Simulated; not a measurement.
WCS₂ (slab)

```xyz
4
Lattice="3.1595 0.0000 0.0000 -1.5798 2.7362 0.0000 0.0000 0.0000 20.1521" Properties=species:S:1:pos:R:3 pbc="T T T"
S     0.0000    1.8242    4.0000
W     1.5798    0.9121    5.5761
S     0.0000    1.8242    7.1522
C     1.0532    1.2161   10.7221
```

PAW files of the earlier set (soft_1); spin-polarised.

Theory: DFT PBE+D3(BJ), scalar-relativistic, plane waves, PAW.

Core electrons are frozen (PAW), and the valence fields are smoothed inside the atomic spheres.

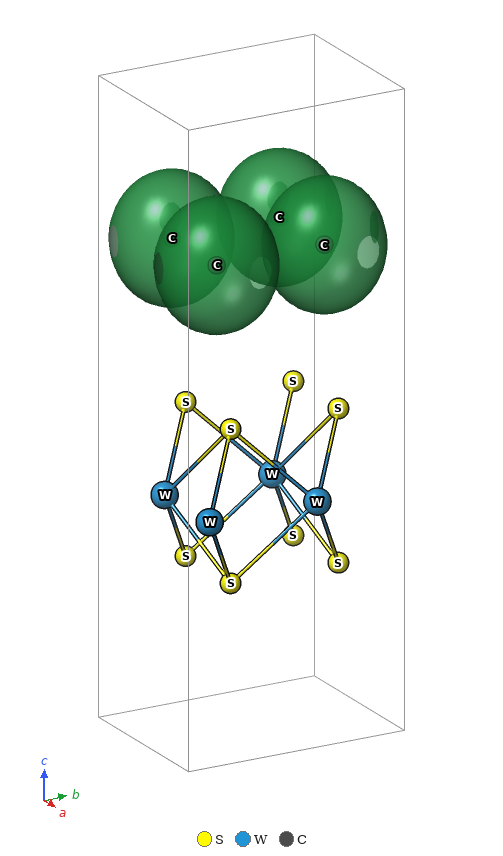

Figure 1. Isosurface of the spin density at +0.04 e/Å³ (green), seen slightly off an axis. Sticks mark near contacts.

### Describe the spin distribution.

The spin density sits on C: +1.7 μB in one cell of 4 atoms: a single local moment. The cell of the calculation (4 atoms) carries 2.0 μB of net spin moment.

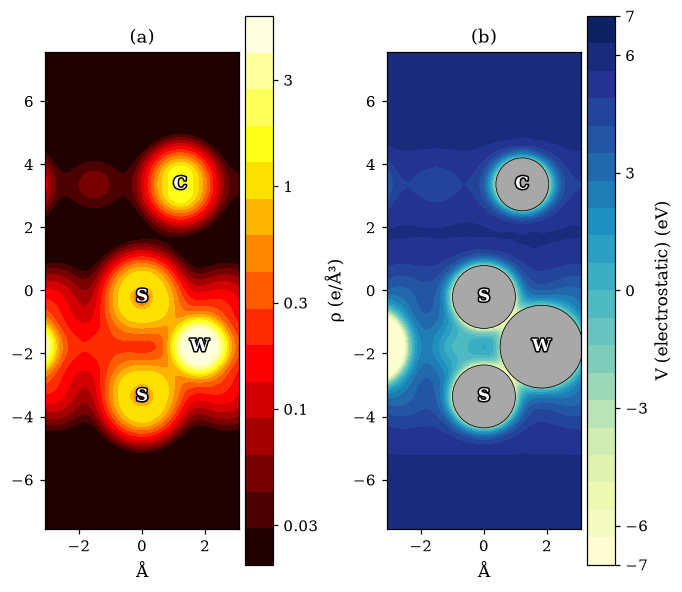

Figure 2. (a) valence electron density; (b) electrostatic potential (local pseudopotential plus Hartree) felt by an electron on the (110) plane of the calculation cell, a cut from vacuum to vacuum. Grey discs cover the atomic cores in the potential map.

### Interpret the plot.

Atoms in the plane: S, W and C.
W–S (2.41 Å): ρ at the midpoint is about 0.63 e/Å³.
The density dies away to nearly zero in the vacuum.
Outside the cores the potential energy rises away from the atoms and is highest in the vacuum; its zero is arbitrary.

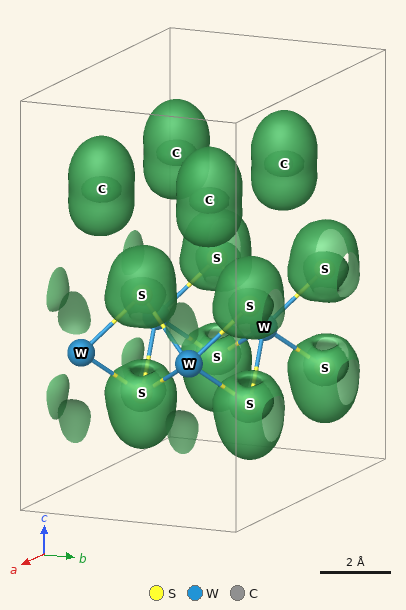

Figure 3. Isosurface of the ELF at 0.75 (green), seen at an oblique angle. Only the valence region is drawn (cores and ρ < 0.01 e/Å³ removed). Sticks mark near contacts.

### Identify the bonds, lone pairs and shells in this picture.

The surface consists of one region wrapped around C (its valence shell) and two regions wrapped around S (the valence shell of each), counted in one cell of 4 atoms. Counts are for one cell; the picture repeats the cell along the surface. Along the contacts the grid gives the following. W–S (2.41 Å): the ELF peaks at about 0.85 in the valence shell of S, 0.8 Å from its nucleus, and is about 0.50 at the midpoint. C–C (3.16 Å): the ELF is about 0.10 at the midpoint: no shared electron pair shows on this line.

### Does the calculation make it a metal, or give it a gap?

It is gapless in this calculation (a metal or semimetal).

Timing: the PBE+D3(BJ) single point behind this (4 atoms in its input) took 31 s (wall time) on one thread of AMD EPYC 7R43 (Zen 3), with a peak memory of 0.51 GiB. Launch command: `dft run input.yaml --threads 1 --pin off --max-ram 3072MiB --backend cpu --events-out ev --progress --plain --runs-dir out`. The host was shared, and the program was a development build.
